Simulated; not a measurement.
# Normal spinel CoAl2O4: orbital moments and g values

Aim: the g tensor that the resonance of normal spinel CoAl2O4 should show and the anisotropy of its spins, with the hyperfine coupling at the magnetic ion. The results are then compared with published measurements.

Main program and level: unnamed code; DFT, PBE+U, plane-wave PAW, PAW set soft_2, collinear spin, scalar-relativistic.

In doubt: on Fe and Co compounds r2SCAN can change the orbital order between nearby geometries, unless the shell is half filled (in some of the runs), which bears on forces and vibrations; where a d or f shell is part filled, a hybrid can land on a higher state (in some of the runs), so the values of those runs are not to be relied on.

## 1. Starting point

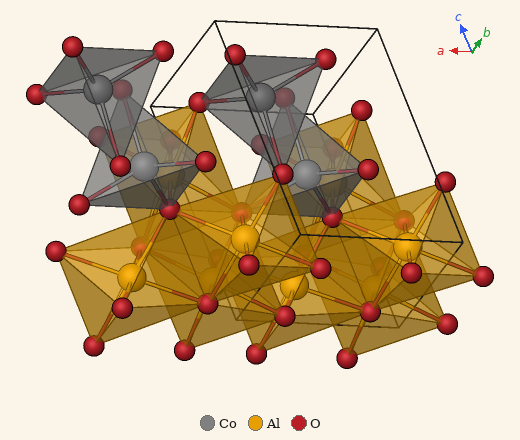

The starting structure, seen from a free direction (cobalt grey, aluminium orange, oxygen red). 2×1×1 cells are drawn. Some periodic images of atoms are drawn too.

The structure is a relaxed one from the Materials Project, so its cell can be off by a few per cent.

The 2 Co moments of the cell that is run start parallel. In a paramagnet exchange averages the ions' tensors into one line, which the cell's tensor stands for; it tells nothing where the spins pair up instead.

## 2. Ground state and spin-orbit pass

One collinear run gives the spin density, also at the nuclei; a second pass then couples the two spin channels by spin-orbit coupling for several directions of the moment, which gives orbital moments and direction energies. U = 4 eV on Co is meant to offset the tendency of semilocal functionals to spread the spin.

The input, input.yaml:

```yaml
crystal:
  lattice:
    - [0.0, 4.0402036295, 4.0402036295]
    - [4.0402036295, 0.0, 4.0402036295]
    - [4.0402036295, 4.0402036295, 0.0]
  atoms:
    - { symbol: Co, position: [0.75, 0.75, 0.75], spin: 3.0 }
    - { symbol: Co, position: [0.5, 0.5, 0.5], spin: 3.0 }
    - { symbol: Al, position: [0.125, 0.125, 0.125] }
    - { symbol: Al, position: [0.125, 0.125, 0.625] }
    - { symbol: Al, position: [0.625, 0.125, 0.125] }
    - { symbol: Al, position: [0.125, 0.625, 0.125] }
    - { symbol: O, position: [0.3605281633, 0.91841551, 0.3605281633] }
    - { symbol: O, position: [0.8894718367, 0.8894718367, 0.8894718367] }
    - { symbol: O, position: [0.3605281633, 0.3605281633, 0.91841551] }
    - { symbol: O, position: [0.91841551, 0.3605281633, 0.3605281633] }
    - { symbol: O, position: [0.33158449, 0.8894718367, 0.8894718367] }
    - { symbol: O, position: [0.8894718367, 0.8894718367, 0.33158449] }
    - { symbol: O, position: [0.3605281633, 0.3605281633, 0.3605281633] }
    - { symbol: O, position: [0.8894718367, 0.33158449, 0.8894718367] }
magnetization:
  spin_polarized: true
kpoints:
  mp_grid: { grid: [3, 3, 3] }
scf:
  lower_state_search: "off"
  occupations: { method: fermi_dirac, width: 0.01 }
hamiltonian:
  xc: pbe
  hubbard: [{ species: Co, l: d, u_eff: 4 }]
output:
  efg:
    contact_densities: true
    quadrupole_moments_barn: { Co: 0.42, Al: 0.1466, O: -0.02558 }
  forces: true
  eigenstates:
    nscf_kmesh: { grid: [3, 3, 3] }
    top_band: c66
    magnetocrystalline_anisotropy:
      directions: [[1, 0, 0], [0, 1, 0], [0, 0, 1], [1, 1, 0], [1, 0, 1], [0, 1, 1]]
# [... lines on directions and stored grids left out ...]
```

Command:

```sh
$ dft run input.yaml --threads 4 --pin off --max-ram 8192MiB --backend cpu --events-out ev --progress --plain --runs-dir out
```

Numbers of over 12 decimals in the logs are rounded to 6 here.

Log:

```text
[...]
Engine: dft, aarch64-unknown-linux-gnu
Pseudopotentials: kind: paw
Pseudopotential: Co, paw, valence charge 17, recommended cutoff 420 eV (normal), Co.paw
Pseudopotential: Al, paw, valence charge 3, recommended cutoff 420 eV (normal), Al.paw
Pseudopotential: O, paw, valence charge 6, recommended cutoff 420 eV (normal), O.paw
Functional definition: PBE
  parameter kappa = 0.804
  parameter beta = 0.066725
  exchange = pbe_x(kappa = kappa, mu = beta*pi^2/3)
  correlation = pbe_c(beta = beta)
Crystal: 14 atoms, lattice volume = 131.898 Å³
Basis set: ecut = 420 eV, 2637 PW (Γ), exchange–correlation on 80×80×80 points (8 copies of the dense FFT grid, shifted against one another)
Bands: 64, of which v1, the nominal top of the filled ones, is band 47 counted from 1 (46 counted from 0)
Symmetry: 48 space group operations
Space group: Fd-3m (ITA 227), of the structure as read, at distance tolerance 5.1e-5 Å
Magnetic group: BNS 227.128 (UNI 1630), of the structure as read, at distance tolerance 5.1e-5 Å
k-points: 4 of 27
Non-local potential: Co, projectors of the file, l = 0: 3, l = 1: 2, l = 2: 3, l = 3: 1
Non-local potential: Al, projectors of the file, l = 0: 2, l = 1: 2, l = 2: 1
Non-local potential: O, projectors of the file, l = 0: 2, l = 1: 2, l = 2: 1
PAW form: soft (Blöchl's): semilocal exchange-correlation on the pseudo side does not see the compensation charge
PAW one-centre angular grid: Co, 590 points (default); XC on 64 Gauss nodes
PAW one-centre angular grid: Al, 110 points (default); XC on 64 Gauss nodes
PAW one-centre angular grid: O, 110 points (default); XC on 64 Gauss nodes
Initial density: superposition of atomic densities (chi_scale 0.1, normalization cell, long waves kept (reshape's long-wave potential 0.23 eV rms))
Starting moments: Σ|m| = 6 μB on 2 of 14 sites
Initial wavefunctions: pseudopotential atomic-orbital guess
Functional: x = pbe(κ = 0.804, μ = 0.219515), c = pbe(β = 0.066725)
SCF iter   1: F=—  HF=-16969.038975 eV  |F-HF|=—  |Δ(HF+E_count)|=         —  Δρ=3.48e-1 (↑7.71e-2 ↓3.48e-1)  dr2=2.04e2  dr2_m=2.32e1  M=2.678 μB ∫|m|=2.678 μB  β_m=0.30  ethr=3.10e-3  ⟨swp⟩=6.8  Hψ=2092  notcnv=0  defer=7
preconditioner: auto → Resta (q_TF=auto, 2.579 Å⁻¹)  ε∞=4.4  [insulator: Δε(μ)=0.029 eV  Ē_g=15.575 eV  σ=0.010 eV  W_gap=0.58  n_scr=26 (ndim 8)  ℏωp=28.6 eV  f_vac=0.000  D(μ)=19.09/eV (n_scr^D=306)  ε∞_Penn≈4.4]
spin=Collinear: Resta preconditioning applied to the charge; magnetization (m = ρ↑ − ρ↓) channel mixes plain (no charge-response kernel on spin).
SCF iter   2: F=—  HF=-16954.420223 eV  |F-HF|=—  |Δ(HF+E_count)|=    1.46e1  Δρ=9.16e-2 (↑8.78e-2 ↓9.16e-2)  dr2=2.22e1  dr2_m=5.70e-1  M=6.000 μB ∫|m|=6.049 μB  β_m=0.30  ethr=3.10e-3  ⟨swp⟩=4.0  Hψ=1168  notcnv=0  defer=97
SCF iter   3: F=—  HF=-16951.592919 eV  |F-HF|=—  |Δ(HF+E_count)|=    2.83e0  Δρ=4.75e-2 (↑3.90e-2 ↓4.75e-2)  dr2=5.03e0  dr2_m=3.07e-1  M=6.000 μB ∫|m|=6.027 μB  β_m=0.30  ethr=3.10e-3  ⟨swp⟩=3.1  Hψ=1060  notcnv=0  defer=82
Mixer restart at iter 3: flushing history
spin-set hold released at iteration 3 (the charge has settled, or the pull on large starting moments outlasts its swing): the magnetisation degrees of freedom join the quasi-Newton model from the next iteration; the mixer history was flushed
SCF iter   4: F=—  HF=-16951.935581 eV  |F-HF|=—  |Δ(HF+E_count)|=   3.43e-1  Δρ=2.83e-2 (↑1.91e-2 ↓2.83e-2)  dr2=1.41e0  dr2_m=1.45e-1  M=6.000 μB ∫|m|=6.021 μB  β_m=0.48  ethr=3.10e-3  ⟨swp⟩=2.5  Hψ=924  notcnv=0  defer=86
SCF iter   5: F=—  HF=-16953.048745 eV  |F-HF|=—  |Δ(HF+E_count)|=    1.11e0  Δρ=1.58e-2 (↑1.09e-2 ↓1.58e-2)  dr2=4.63e-1  dr2_m=2.09e-2  M=6.000 μB ∫|m|=6.028 μB  β_m=0.53  ethr=1.50e-3  ⟨swp⟩=2.6  Hψ=874  notcnv=0  defer=84
SCF iter   6: F=—  HF=-16953.247058 eV  |F-HF|=—  |Δ(HF+E_count)|=   1.98e-1  Δρ=4.69e-3 (↑2.24e-3 ↓4.69e-3)  dr2=4.66e-2  dr2_m=5.56e-3  M=6.000 μB ∫|m|=6.030 μB  β_m=0.70  ethr=4.93e-4  ⟨swp⟩=2.0  Hψ=909  notcnv=0  defer=84
SCF iter   7: F=—  HF=-16953.246508 eV  |F-HF|=—  |Δ(HF+E_count)|=   5.50e-4  Δρ=1.38e-3 (↑1.38e-3 ↓1.31e-3)  dr2=6.02e-3  dr2_m=1.01e-4  M=6.000 μB ∫|m|=6.029 μB  β_m=0.67  ethr=4.96e-5  ⟨swp⟩=3.5  Hψ=915  notcnv=0  defer=84
SCF iter   8: F=—  HF=-16953.246671 eV  |F-HF|=—  |Δ(HF+E_count)|=   1.63e-4  Δρ=5.14e-4 (↑5.11e-4 ↓5.14e-4)  dr2=7.62e-4  dr2_m=2.69e-6  M=6.000 μB ∫|m|=6.028 μB  β_m=0.84  ethr=6.41e-6  ⟨swp⟩=2.9  Hψ=881  notcnv=0  defer=84
SCF iter   9: F=—  HF=-16953.247252 eV  |F-HF|=—  |Δ(HF+E_count)|=   5.81e-4  Δρ=8.45e-5 (↑6.70e-5 ↓8.45e-5)  dr2=2.94e-5  dr2_m=9.89e-7  M=6.000 μB ∫|m|=6.028 μB  β_m=0.92  ethr=8.10e-7  ⟨swp⟩=2.0  Hψ=856  notcnv=0  defer=84
SCF iter  10: F=—  HF=-16953.247267 eV  |F-HF|=—  |Δ(HF+E_count)|=   1.55e-5  Δρ=2.42e-5 (↑2.42e-5 ↓1.80e-5)  dr2=2.02e-6  dr2_m=3.89e-8  M=6.000 μB ∫|m|=6.028 μB  β_m=0.96  ethr=3.13e-8  ⟨swp⟩=2.0  Hψ=675  notcnv=0  defer=84
SCF iter  11: F=-16953.247269 eV  HF=-16953.247269 eV  |F-HF|=2.81e-8  |Δ(HF+E_count)|=   2.25e-6  Δρ=2.65e-6 (↑2.65e-6 ↓2.52e-6)  dr2=2.90e-8  dr2_m=1.84e-10  M=6.000 μB ∫|m|=6.028 μB  ethr=1.06e-10  ⟨swp⟩=14.2  Hψ=4067  notcnv=0
SCF 1 converged in 11 iterations: F = -16953.247269 eV  dr2 = 2.90e-8
  greatest PAW one-centre occupation: 1.003 electrons in one spin orbital (limit 2), on the Co atom at site 1 (counted from 0), in its partial waves of l = 1
NSCF: frozen V_eff on 4 k-points
Magnetocrystalline anisotropy: 0 of 4 k-points coupled
Magnetocrystalline anisotropy: 4 of 4 k-points coupled
WARN: output.eigenstates.magnetocrystalline_anisotropy: its error can be most of it. The directions' energies differ by 2.11e-6 eV, and taking the induced magnetisation to first order in the spin–orbit coupling leaves an estimated error of 1.35e-5 eV. Compare self-consistent runs with magnetization.spin_orbit
SCF converged after 11 iterations
Magnetization: 6.0000 μB (50.0000 up, 44.0000 down)
Absolute magnetization: 6.0237 μB (∫|ρ↑−ρ↓|, with the PAW one-centre terms)
Spin contamination: 0.0085 ħ² per cell (⟨S²⟩ above its minimum at these occupations)
Per-site moments (μB) at R_I (Å): [(2.458523, 0.805201), (2.458523, 0.805201), (0.00294661, 0.788013), (0.00294661, 0.788013), (0.00294661, 0.788013), (0.00294661, 0.788013), (0.044555, 0.788013), (0.044555, 0.788013), (0.044555, 0.788013), (0.044555, 0.788013), (0.044555, 0.788013), (0.044555, 0.788013), (0.044555, 0.788013), (0.044555, 0.788013)]
Free energy (F): -16953.247269 eV
Harris-Foulkes:  -16953.247269 eV  (|F-HF|=2.81e-8)
Internal energy: -16953.247269 eV  (E = F + TS)
E sigma→0 (E₀):  -16953.247269 eV
Fermi energy:    10.582736 eV
[...]
--- Forces (eV/Å), atoms counted from 1 ---
  atom   1  Co     0.00000000    -0.00000000     0.00000000
  atom   2  Co     0.00000000    -0.00000000     0.00000000
  atom   3  Al    -0.00000000    -0.00000000     0.00000000
  atom   4  Al    -0.00000000     0.00000000     0.00000000
  atom   5  Al    -0.00000000     0.00000000    -0.00000000
  atom   6  Al    -0.00000000     0.00000000    -0.00000000
  atom   7  O     -0.03443095     0.03443095    -0.03443095
  atom   8  O     -0.03443095    -0.03443095    -0.03443095
  atom   9  O     -0.03443095    -0.03443095     0.03443095
  atom  10  O      0.03443095    -0.03443095    -0.03443095
  atom  11  O     -0.03443095     0.03443095     0.03443095
  atom  12  O      0.03443095     0.03443095    -0.03443095
  atom  13  O      0.03443095     0.03443095     0.03443095
  atom  14  O      0.03443095    -0.03443095     0.03443095
  max |Σ_I F_I| component: 5.55e-17 eV/Å
--- PAW observables at the nuclei: V_zz in 10²¹ V/m², potentials from the cell's mean, atoms counted from 1 ---
  atom   1  Co V_zz =    -0.000000   η = 0.0000   by run symmetry: forbidden   C_q = -0.0000 MHz
            electrostatic potential = -3384.913026 V   contact ρ = 114678.382016 e/Å³   contact ρ_s (e/Å³): all electrons -2.529279, valence +4.194344
  atom   2  Co V_zz =    -0.000000   η = 0.0000   by run symmetry: forbidden   C_q = -0.0000 MHz
            electrostatic potential = -3384.913026 V   contact ρ = 114678.382016 e/Å³   contact ρ_s (e/Å³): all electrons -2.529279, valence +4.194344
[...]
atom  11  O  V_zz =    +1.051292   η = 0.0000   by run symmetry: allowed   C_q = -0.6502 MHz
            electrostatic potential = -625.219128 V   contact ρ = 2154.786137 e/Å³   contact ρ_s (e/Å³): all electrons +0.359515, valence +0.423579
  atom  12  O  V_zz =    +1.051292   η = 0.0000   by run symmetry: allowed   C_q = -0.6502 MHz
            electrostatic potential = -625.219128 V   contact ρ = 2154.786137 e/Å³   contact ρ_s (e/Å³): all electrons +0.359515, valence +0.423579
  atom  13  O  V_zz =    +1.051292   η = 0.0000   by run symmetry: allowed   C_q = -0.6502 MHz
            electrostatic potential = -625.219128 V   contact ρ = 2154.786137 e/Å³   contact ρ_s (e/Å³): all electrons +0.359515, valence +0.423579
  atom  14  O  V_zz =    +1.051292   η = 0.0000   by run symmetry: allowed   C_q = -0.6502 MHz
            electrostatic potential = -625.219128 V   contact ρ = 2154.786137 e/Å³   contact ρ_s (e/Å³): all electrons +0.359515, valence +0.423579
--- Band table (eV; the first three rows and the last of 8) ---
[...]
Occupation matrices written to <dir>
```

It took 56 s on 4 threads of Arm Neoverse V2, shared host; peak memory 0.65 GiB; 3.5 min of CPU time.

The cell carries 6.00 μB, S = 3/2 on each ion. Co (atom 2) has 4 O at 1.95 Å round it and 2.46 μB in its sphere.

Energies and orbital moments by direction:

| direction | energy (meV) | orbital moment (μB) | on atom 1 (μB) |
| --- | --- | --- | --- |
| [1 0 0] | 0.0000 | 0.3099 | 0.1555 |
| [0 1 0] | 0.0000 | 0.3099 | 0.1555 |
| [0 0 1] | 0.0000 | 0.3099 | 0.1555 |
| [1 1 0] | -0.0021 | 0.3101 | 0.1556 |
| [1 0 1] | -0.0021 | 0.3101 | 0.1556 |
| [0 1 1] | -0.0021 | 0.3101 | 0.1556 |

With g(n) = 2.0023 + L(n)/S, L and S summed over the cell's ions (S = 3), fitted to a symmetric tensor and averaged over the point group, the principal values are:

g = 2.1056, isotropic.

The direction energies per ion, fitted to a tensor and divided by S(S − 1/2), give D = 0.

Isotropic hyperfine couplings from the spin density at the nuclei:

| atom | nucleus | atoms with this value | A_iso (MHz) |
| --- | --- | --- | --- |
| 1 | ⁵⁹Co | 2 | -132.0 |
| 7 | ¹⁷O | 8 | -10.8 |
| 3 | ²⁷Al | 4 | 5.8 |

The ion's own value rests on core polarisation and comes out too small in this program at this level.

## 3. Levels and settings side by side

No level is known beforehand to be right for these quantities, so the functional, U, numerical settings and the datasets are varied. All functionals run on PAW datasets made for PBE.

Times are on 4 threads of Arm Neoverse V2, shared host.

| run | mesh | time | moment (μB) | g₁ | g₂ | g₃ | D (MHz) | A_iso ⁵⁹Co (MHz) | A_iso ¹⁷O (MHz) |
| --- | --- | --- | --- | --- | --- | --- | --- | --- | --- |
| PBE+U Co 4 eV | 3×3×3 | 56 s | 3.00 | 2.1056 | 2.1056 | 2.1056 | 0 | -132.0 | -10.8 |
| PBE | 3×3×3 | 54 s | 3.00 | 2.0997 | 2.0997 | 2.0997 | 0 | -132.4 | -13.4 |
| LDA | 3×3×3 | 14 s | 3.00 | 2.1652 | 2.1652 | 2.1652 | 0 | -124.9 | -12.2 |
| PBE+U Co 2 eV | 3×3×3 | 53 s | 3.00 | 2.1026 | 2.1026 | 2.1026 | 0 | -132.5 | -12.1 |
| PBE+U Co 6 eV | 3×3×3 | 53 s | 3.00 | 2.1085 | 2.1085 | 2.1085 | 0 | -131.1 | -9.4 |
| r2SCAN | 3×3×3 | 21 s | 3.00 | 2.0590 | 2.0590 | 2.0590 | 0 | -111.2 | -14.3 |
| PBE+U Co 4 eV, coarser mesh | 2×2×2 | 52 s | 3.00 | 2.1055 | 2.1055 | 2.1055 | 0 | -138.4 | -10.0 |
| PBE+U Co 4 eV, finer mesh | 5×5×5 | 62 s | 3.00 | 2.1056 | 2.1056 | 2.1056 | 0 | -131.5 | -10.8 |
| PBE+U Co 4 eV, 50 % more empty bands | 3×3×3 | 54 s | 3.00 | 2.1055 | 2.1055 | 2.1055 | 0 | -132.0 | -10.8 |
| PBE+U Co 4 eV, cutoff 750 eV | 3×3×3 | 60 s | 3.00 | 2.1052 | 2.1052 | 2.1052 | 0 | -132.1 | -10.8 |
| PBE+U Co 4 eV, cutoff 350 eV | 3×3×3 | 53 s | 3.00 | 2.1055 | 2.1055 | 2.1055 | 0 | -132.2 | -10.7 |
| PBE+U Co 4 eV, smearing 0.05 eV | 3×3×3 | 53 s | 3.00 | 2.1056 | 2.1056 | 2.1056 | 0 | -132.0 | -10.8 |
| PBEsol+U Co 4 eV | 3×3×3 | 53 s | 3.00 | 2.1253 | 2.1253 | 2.1253 | 0 | -137.3 | -10.3 |
| PBE+U Co 4 eV, JTH datasets | 3×3×3 | 31 s | 3.00 | 2.1030 | 2.1030 | 2.1030 | 0 | -130.5 | -10.7 |
| HSE06 | 2×2×2 | 18 s | 3.00 | - | - | - | - | -200.1 | -11.9 |

## 4. A run with a fault

One setting is now spoilt on purpose, to see whether the program objects and how far the results move.

input.yaml: that of step 2 with these lines changed.

```diff
@@ -40,2 +40,3 @@
       directions: [[1, 0, 0], [0, 1, 0], [0, 0, 1], [1, 1, 0], [1, 0, 1], [0, 1, 1]]
-# [... lines on directions and stored grids left out ...]
+basis:
+  ecutwfc: 200
```

Log:

```text
Warning: basis.ecutwfc = 200 eV is below the records' recommended 420 eV, and the density's cutoff is lower with it unless basis.ecutrho_ratio is high enough to keep the records' density cutoff: compare with a run at a higher cutoff
[...]
Crystal: 14 atoms, lattice volume = 131.898 Å³
Basis set: ecut = 200 eV, 869 PW (Γ), exchange–correlation on 54×54×54 points (8 copies of the dense FFT grid, shifted against one another)
Bands: 64, of which v1, the nominal top of the filled ones, is band 47 counted from 1 (46 counted from 0)
[... 1 set-up line as in the run before ...]
[...]
k-points: 4 of 27
[...]
Starting moments: Σ|m| = 6 μB on 2 of 14 sites
[...]
atom   6  Al    -0.00000000    -0.00000000     0.00000000
  atom   7  O     -0.20291886     0.20291886    -0.20291886
  atom   8  O     -0.20291886    -0.20291886    -0.20291886
  atom   9  O     -0.20291886    -0.20291886     0.20291886
  atom  10  O      0.20291886    -0.20291886    -0.20291886
  atom  11  O     -0.20291886     0.20291886     0.20291886
  atom  12  O      0.20291886     0.20291886    -0.20291886
  atom  13  O      0.20291886     0.20291886     0.20291886
  atom  14  O      0.20291886    -0.20291886     0.20291886
  max |Σ_I F_I| component: 8.33e-17 eV/Å
[...]
atom   1  Co V_zz =    -0.000000   η = 0.0000   by run symmetry: forbidden   C_q = -0.0000 MHz
[...]
atom   2  Co V_zz =    -0.000000   η = 0.0000   by run symmetry: forbidden   C_q = -0.0000 MHz
[...]
atom  14  O  V_zz =    +0.971936   η = 0.0000   by run symmetry: allowed   C_q = -0.6012 MHz
[...]
--- Band table (eV; the first three rows and the last of 8) ---
[...]
Occupation matrices written to <dir>
[key lines of the parts left out:]
SCF converged after 11 iterations
Magnetization: 6.0000 μB (50.0000 up, 44.0000 down)
Free energy (F): -16860.553938 eV
Fermi energy:    9.888536 eV
```

The job ended after 51 s (4 threads; peak memory 0.43 GiB; 3.3 min of CPU time).

The run ends with a warning (anisotropy in doubt, cutoff below recommended), and it is unsound (the cutoff lies far under what the files want): g averages 2.0871 against 2.1056 and A_iso on Co (atom 2) is -146.8 MHz against -132.0. The fix: keep the cutoff that the datasets recommend.

## 5. Against experiment

| quantity | measured | calculated | run | agreement |
| --- | --- | --- | --- | --- |
| mean of the principal g values | 2.26 [1] | 2.106 (2.106 relaxed) | PBE+U Co 4 eV | 40 % of the shift from 2.0023 |

[1] electron spin resonance; “Experimental evidence of a collinear antiferromagnetic ordering in the frustrated CoAl2O4 spinel” (2013; arxiv:1308.5238), quoting earlier work. In a concentrated magnet the measured line also shifts with demagnetisation and short-range order, most at low temperature and high field.

## 6. Outcome

```yaml
spin: S = 3/2 on Co (as for Co²⁺ high-spin d⁷), 4 O at 1.95 Å
g: 2.1056 (isotropic)
d: 0
a_iso_on_co_atom_1: -132.0 MHz (⁵⁹Co), unsettled: -200.1 to -111.2 over the runs
a_iso_on_o_atom_7: -10.8 MHz (¹⁷O)
a_iso_on_al_atom_3: 5.8 MHz (²⁷Al)
```

What this shows: As a paramagnet of local spins, normal spinel CoAl2O4 has S = 3/2 on each ion and g = 2.1056 (isotropic), with D = 0 by symmetry (PBE+U Co 4 eV); the run puts the contact coupling on Co at -132 MHz. Against experiment the mean of the principal g values is off by -0.154. The shift is positive: in a shell more than half full the orbital moment adds to the spin. The mean g shift is +0.097 at U = 0 eV, +0.100 at U = 2 eV, +0.103 at U = 4 eV and +0.106 at U = 6 eV. The changes tried in mesh, the number of bands, cutoff and smearing move g by 0.0004 at most. Over the levels the principal g values move by up to 0.1062. Other datasets (JTH, at their own cutoff of 1380 eV) move it by 0.0026. The hybrid run has a coarser mesh, so its couplings may mix the effects of exchange and sampling. Orbital moments are counted in the atomic spheres alone, and such calculations usually give late ions like this one too small a g shift. The contact coupling of a d ion comes from core polarisation, which the runs underestimate, at times by more than half, by the functional and perhaps by the program's treatment of the core; the orbital part of the hyperfine coupling isn't included. The parallel pattern is a device, not a claim about the crystal's order. In it the couplings also hold the fields sent by neighbouring ions, which cancel in part in other patterns, so they aren't those of a dilute ion.

Not shown: 1 run that was refused.

[Logs are printed without paths, hosts, clocks, repeated set-up lines and the standing remarks that a program may print on its own settings, such as how far it seeks lower states.]

[Hosts, paths, dates, database ids (printed as entryN), source tags and the programs' standing remarks are cut or masked in the printed files.]

[A later check with an all-electron program, on Mn²⁺ in one crystal, gave about the same coupling, so for Mn the shortfall against experiment is probably not the program's treatment of the core; other ions were not checked so.]
